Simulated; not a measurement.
# CH₂ClFOSi: a spread of methods and bases, part 2 of 2

Gaussian basis; the settings change from run to run. Earlier steps stand in the parts before.

### Step 7. BHLYP/6-31++G**

This run has multiplicity 3, restricted open-shell orbitals, atoms shaken by 0.03 Å, high accuracy.

in.yaml reads:

```yaml
crystal:
  periodic: [false, false, false]
  atoms:
    - {symbol: F, position_ang: [0.245746, -1.425340, 1.584769]}
    - {symbol: Si, position_ang: [-0.138437, -0.743680, 0.248842]}
    - {symbol: Cl, position_ang: [-1.630798, -1.812317, -0.469444]}
    - {symbol: C, position_ang: [0.196508, 0.967901, -0.144800]}
    - {symbol: O, position_ang: [0.985606, -0.172006, -0.751214]}
    - {symbol: H, position_ang: [0.712848, 1.570063, 0.495155]}
    - {symbol: H, position_ang: [-0.295843, 1.527406, -0.941874]}
basis:
  gaussian: {orbitals: "6-31++G**"}
magnetization: {spin_polarized: false, initial_magnetization: 2}
hamiltonian: {xc: {name: BHLYP}}
accuracy: high
```

Run with:

```bash
$ dft run in.yaml --threads 2 --pin off --events-out ev --progress --plain --max-ram 4352MiB
```

The program printed, shortened:

```text
Functional definition: BHLYP
  name "BHLYP"
  cite "Becke, J. Chem. Phys. 98, 1372 (1993) doi:10.1063/1.464304"
  cite "Becke, Phys. Rev. A 38, 3098 (1988) doi:10.1103/PhysRevA.38.3098"
  cite "Lee, Yang & Parr, Phys. Rev. B 37, 785 (1988) doi:10.1103/PhysRevB.37.785"
[...]
2315 factors; integrals over basis functions are off by at most 3.9e-9 eV
[...]
mean field -26226.49994417 eV, -963.8060959880 hartree, gradient 9.2e-8 eV, S^2 2.000000; 4 other end points of the search recorded, 0 dependent functions left out
reference -26226.49996769 eV, -963.8060968523 hartree; 29, 27 occupied and 86, 88 virtual orbitals, 2315 factors
Total energy: -26226.49996769 eV, -963.8060968523 hartree
```

It took 17 s on 2 threads of Intel Xeon Platinum 8488C, shared host; peak memory 0.71 GiB.

### Step 8. B2GP-PLYP/cc-pVDZ

Set apart from the defaults: unrestricted orbitals.

in.yaml reads:

```yaml
crystal:
  periodic: [false, false, false]
  atoms:
    - {symbol: F, position_ang: [0.274584, -1.404953, 1.596854]}
    - {symbol: Si, position_ang: [-0.166341, -0.729679, 0.243130]}
    - {symbol: Cl, position_ang: [-1.675694, -1.825481, -0.508080]}
    - {symbol: C, position_ang: [0.188769, 0.966401, -0.164499]}
    - {symbol: O, position_ang: [0.991202, -0.187086, -0.754467]}
    - {symbol: H, position_ang: [0.803447, 1.598791, 0.471233]}
    - {symbol: H, position_ang: [-0.354769, 1.514107, -0.929769]}
basis:
  gaussian: {orbitals: cc-pVDZ}
magnetization: {spin_polarized: true, initial_magnetization: 0}
hamiltonian: {xc: {name: B2GP-PLYP}}
output: {forces: true}
```

The command is unchanged.

The program printed, shortened:

```text
Functional definition: B2GP-PLYP
  name "B2GP-PLYP"
  cite "Karton, Tarnopolsky, Lamère, Schatz & Martin, J. Phys. Chem. A 112, 12868 (2008) doi:10.1021/jp801805p"
  cite "Becke, Phys. Rev. A 38, 3098 (1988) doi:10.1103/PhysRevA.38.3098"
  cite "Lee, Yang & Parr, Phys. Rev. B 37, 785 (1988) doi:10.1103/PhysRevB.37.785"
[...]
852 factors; integrals over basis functions are off by at most 8.8e-4 eV
[...]
mean field -26211.62318473 eV, -963.2593851626 hartree, gradient 2.7e-6 eV, S^2 0.000000; 0 other end points of the search recorded, 0 dependent functions left out
13 core orbitals not correlated: weight in the atoms' cores, before any rotation towards them, 1.000 or more for the frozen orbitals, at most 0.000 for the correlated occupied ones
reference -26211.62328826 eV, -963.2593889671 hartree; 15, 15 occupied and 60, 60 virtual orbitals, 852 factors
second order -22.89305049 eV of doubles, -0.00000000 eV of singles
[...]
Total energy: -26219.86478644 eV, -963.5622584389 hartree
Atom 0 at     0.274584    -1.404953     1.596854 Å, force     0.532516    -0.839228     1.713871 eV/Å
Atom 1 at    -0.166341    -0.729679     0.243130 Å, force    -1.133246     0.299355    -0.486382 eV/Å
Atom 2 at    -1.675694    -1.825481    -0.508080 Å, force    -0.499315    -0.339391    -0.237226 eV/Å
Atom 3 at     0.188769     0.966401    -0.164499 Å, force    -0.122157     0.346465     0.068000 eV/Å
Atom 4 at     0.991202    -0.187086    -0.754467 Å, force     1.210963     0.248083    -1.030390 eV/Å
Atom 5 at     0.803447     1.598791     0.471233 Å, force     0.146194     0.152177     0.154480 eV/Å
Atom 6 at    -0.354769     1.514107    -0.929769 Å, force    -0.134954     0.132540    -0.182354 eV/Å
Dipole moment:    -0.225341     0.269530     0.085737 e Å
```

It took 5.5 s on 2 threads of Intel Xeon Platinum 8488C, shared host; peak memory 0.29 GiB.

Largest force 1.981 eV/Å, dipole 1.74 D, ⟨S²⟩ 0.000.

### Step 9. HSE06/ANO-RCC-VTZP

Set apart from the defaults: the search for lower states set to full.

Changes to in.yaml since step 8:

```diff
@@ -11,5 +11,5 @@
 basis:
-  gaussian: {orbitals: cc-pVDZ}
-magnetization: {spin_polarized: true, initial_magnetization: 0}
-hamiltonian: {xc: {name: B2GP-PLYP}}
+  gaussian: {orbitals: ANO-RCC-VTZP}
+hamiltonian: {xc: {name: HSE06}}
+scf: {lower_state_search: full}
 output: {forces: true}
```

Launched as before.

The program printed, shortened:

```text
Functional definition: HSE06
  name "HSE06"
  cite "Heyd, Scuseria & Ernzerhof, J. Chem. Phys. 118, 8207 (2003) doi:10.1063/1.1564060"
  cite "Krukau, Vydrov, Izmaylov & Scuseria, J. Chem. Phys. 125, 224106 (2006) doi:10.1063/1.2404663"
  cite "Heyd & Scuseria, J. Chem. Phys. 120, 7274 (2004) doi:10.1063/1.1668634"
  cite "Ernzerhof & Perdew, J. Chem. Phys. 109, 3313 (1998) doi:10.1063/1.476928"
  cite "Perdew, Burke & Ernzerhof, Phys. Rev. Lett. 77, 3865 (1996) doi:10.1103/PhysRevLett.77.3865"
  parent pbe
[...]
  # The whole range is PBE's own exchange, as in plane waves. The composition of these papers is wPBEh.
[...]
1487 factors; their error is unknown
95 factors; integrals over basis functions are off by at most 1.5e-6 eV
[...]
mean field -26285.43435316 eV, -965.9718955714 hartree, gradient 2.5e-5 eV, S^2 0.000000; 0 other end points of the search recorded, 0 dependent functions left out
[...]
reference -26285.43441797 eV, -965.9718979532 hartree; 28, 28 occupied and 158, 158 virtual orbitals, 1487 factors
Total energy: -26285.43441797 eV, -965.9718979532 hartree
Relativity: scalar
Atom 0 at     0.274584    -1.404953     1.596854 Å, force     0.088804    -0.114201     0.218313 eV/Å
Atom 1 at    -0.166341    -0.729679     0.243130 Å, force    -0.214251     0.054998    -0.033335 eV/Å
Atom 2 at    -1.675694    -1.825481    -0.508080 Å, force    -0.064528    -0.058818    -0.036984 eV/Å
Atom 3 at     0.188769     0.966401    -0.164499 Å, force     0.018484     0.092694    -0.014290 eV/Å
Atom 4 at     0.991202    -0.187086    -0.754467 Å, force     0.172471     0.067509    -0.138584 eV/Å
Atom 5 at     0.803447     1.598791     0.471233 Å, force    -0.018883    -0.022064    -0.018889 eV/Å
Atom 6 at    -0.354769     1.514107    -0.929769 Å, force     0.017903    -0.020118     0.023767 eV/Å
Dipole moment:    -0.236684     0.245665     0.071750 e Å
```

Run time: 9.5 s. Hardware: 2 threads of Intel Xeon Platinum 8488C, shared host; peak memory 0.68 GiB.

Largest force 0.262 eV/Å, dipole 1.67 D.

### Step 10. wB97X-V/def2-TZVPP

This run has a point charge of 0.50 e beside it, relativity set to scalar, the search for lower states set to light.

Changes to in.yaml since step 9:

```diff
@@ -11,5 +11,4 @@
 basis:
-  gaussian: {orbitals: ANO-RCC-VTZP}
-hamiltonian: {xc: {name: HSE06}}
-scf: {lower_state_search: full}
-output: {forces: true}
+  gaussian: {orbitals: def2-TZVPP, point_charges: [{charge: 0.50, position_ang: [4.422, 0.761, -0.752]}]}
+hamiltonian: {xc: {name: wB97X-V}, pseudopotentials: {relativity: scalar}}
+scf: {lower_state_search: light}
```

Same command.

The program printed, shortened:

```text
Functional definition: wB97X-V
  name "wB97X-V"
  cite "Mardirossian & Head-Gordon, Phys. Chem. Chem. Phys. 16, 9904 (2014) doi:10.1039/C3CP54374A"
  cite "Becke, J. Chem. Phys. 107, 8554 (1997) doi:10.1063/1.475007"
  cite "Vydrov & Van Voorhis, J. Chem. Phys. 133, 244103 (2010) doi:10.1063/1.3521275"
[...]
      + integral(e_c_pw_opposite_spin*poly(b97_u_opposite, cos0, cos1)) + vv10(b, c)
1206 factors; their error is unknown
228 factors; integrals over basis functions are off by at most 2.5e-5 eV
[...]
mean field -26287.71926257 eV, -966.0558644432 hartree, gradient 3.5e-5 eV, S^2 0.000000; 0 other end points of the search recorded, 0 dependent functions left out
reference -26287.71926088 eV, -966.0558643814 hartree; 28, 28 occupied and 177, 177 virtual orbitals, 1206 factors
Total energy: -26287.71926088 eV, -966.0558643814 hartree
Relativity: scalar
```

Wall time 6 s (2 threads of Intel Xeon Platinum 8488C, shared host); peak memory 0.5 GiB.

### Step 11. All runs side by side

```csv
level,charge,multiplicity,geometry,functions,energy (eV),time
revPBE0/cc-pVDZ,0,3,relaxed,88,-26223.710,2.9 s
PBE/aug-cc-pVDZ,0,1,shaken,141,-26221.456,2.8 s
B3LYP5/aug-cc-pVTZ,0,3,relaxed,284,-26229.004,2 min
wPBEh/ANO-RCC-VTZP,0,1,relaxed,186,-26287.588,3.6 min
HSE06/aug-pcseg-2,0,1,shaken,284,-26225.706,14 s
BHLYP/6-31++G**,0,3,shaken,115,-26226.500,17 s
B2GP-PLYP/cc-pVDZ,0,1,relaxed,88,-26219.865,5.5 s
HSE06/ANO-RCC-VTZP,0,1,relaxed,186,-26285.434,9.5 s
wB97X-V/def2-TZVPP,0,1,"relaxed, point charge",205,-26287.719,6 s
```

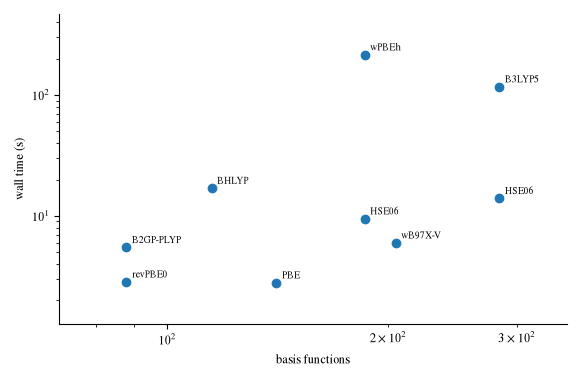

Wall time against the number of basis functions (shared host).

### Step 12. Summary of results

This closing draws on all 2 parts.

| quantity | value |
| --- | --- |
| runs | 9 |
| quickest | PBE/aug-cc-pVDZ, 2.8 s |
| slowest | wPBEh/ANO-RCC-VTZP, 3.6 min |
| spread of total energies, same state and geometry | 67.7 eV |
| dipole, same state and geometry | 1.67 to 1.74 D |

What this shows: wPBEh/ANO-RCC-VTZP took 77 times as long as PBE/aug-cc-pVDZ. The jobs differ in tasks and options as well as level. The totals spread over 68 eV; they can't be compared across methods or bases. Some of these runs are scalar-relativistic and others not, which shifts the totals of all-electron atoms past neon by eV; core potentials, where a basis has them, take the core out of the total altogether. At the PBE0-D4/def2-TZVP geometry and in the same state, runs without warnings or point charges leave forces up to 1.98 eV/Å (B2GP-PLYP/cc-pVDZ), against 4.3 eV/Å where the atoms were moved. At that geometry and state the dipole changes by 4 % between the lowest and highest value.
